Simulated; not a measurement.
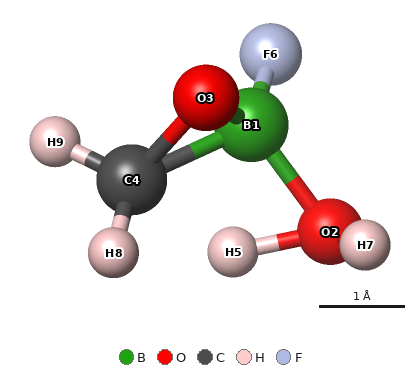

Figure 1. The structure (ball-and-stick view, seen at a tilt; atoms are numbered from 1 in the order of the input).

Run report: CH4BFO2, single-point calculation

The run: single-point calculation of CH4BFO2. Method and program: RKS PBE0-D4/def2-SVP.

The geometry is a transition state. The reaction was set up to form O2–H5 and B1–C4 and to break B1–O2 and C4–H5 (atoms counted from 1 in the order of the input); sticks are drawn by distance alone. The geometry comes from this level: PBE0-D4/def2-TZVP.

## The input
```yaml
crystal:
  periodic: [false, false, false]
  atoms:
    - {symbol: B, position_ang: [-0.198613, -0.747714, 0.101205]}
    - {symbol: O, position_ang: [1.329977, -0.721584, -0.236466]}
    - {symbol: O, position_ang: [-1.045272, -0.110748, -0.771750]}
    - {symbol: C, position_ang: [-0.548477, 0.850079, 0.225523]}
    - {symbol: H, position_ang: [0.912356, 0.270742, 0.226056]}
    - {symbol: F, position_ang: [-0.495046, -1.756966, 0.918893]}
    - {symbol: H, position_ang: [1.455945, -0.625494, -1.189388]}
    - {symbol: H, position_ang: [-0.125447, 1.733638, -0.257268]}
    - {symbol: H, position_ang: [-1.285423, 1.107947, 0.983194]}
basis:
  gaussian: {orbitals: def2-SVP}
hamiltonian: {xc: pbe0, dispersion: d4}
```

Hardware: 4 threads of Arm Neoverse V1, 23 GiB of memory available, shared host.

Run as:
```bash
dft run in.yaml --threads 4 --pin off --events-out ev --progress --plain --max-ram 9574MiB
```

## What the program printed
```
Functional definition: PBE0
  name "PBE0"
  cite "Adamo & Barone, J. Chem. Phys. 110, 6158 (1999) doi:10.1063/1.478522"
  cite "Perdew, Burke & Ernzerhof, Phys. Rev. Lett. 77, 3865 (1996) doi:10.1103/PhysRevLett.77.3865"
  parent pbe
  parameter a = 0.25
  parameter kappa = 0.804
  parameter beta = 0.06672455060314922
  exchange = (1 - a)*pbe_x(kappa = kappa, mu = beta*pi^2/3) + a*exact_x
  correlation = pbe_c(beta = beta)
978 factors; their error is unknown
mean field evaluation 1: about -8569.3635 eV, gradient 5.3e1 eV
mean field evaluation 2: about -8566.9584 eV, gradient 6.6e1 eV
mean field evaluation 4: about -8574.4773 eV, gradient 2.0e0 eV
mean field evaluation 8: about -8574.4830 eV, gradient 4.6e-2 eV
mean field evaluation 16: about -8574.4930 eV, gradient 2.0e-5 eV
mean field -8574.49297239 eV, -315.1068047354 hartree, gradient 2.0e-5 eV, S^2 0.000000; 0 other end points of the search recorded, 0 dependent functions left out
reference -8574.49299444 eV, -315.1068055456 hartree; 20, 20 occupied and 70, 70 virtual orbitals, 978 factors
Total energy: -8574.60446867 eV, -315.1109021479 hartree
```

## Key numbers

| quantity | value |
| --- | --- |
| outcome | converged |
| total energy | −8574.6045 eV |
| mean-field energy | −8574.4930 eV |
| dispersion energy | −0.1115 eV |
| SCF solution under orbital rotations | stable |
| wall time | 0.7 s (CPU time 2.4 s) |
| peak memory | 0.41 GiB |
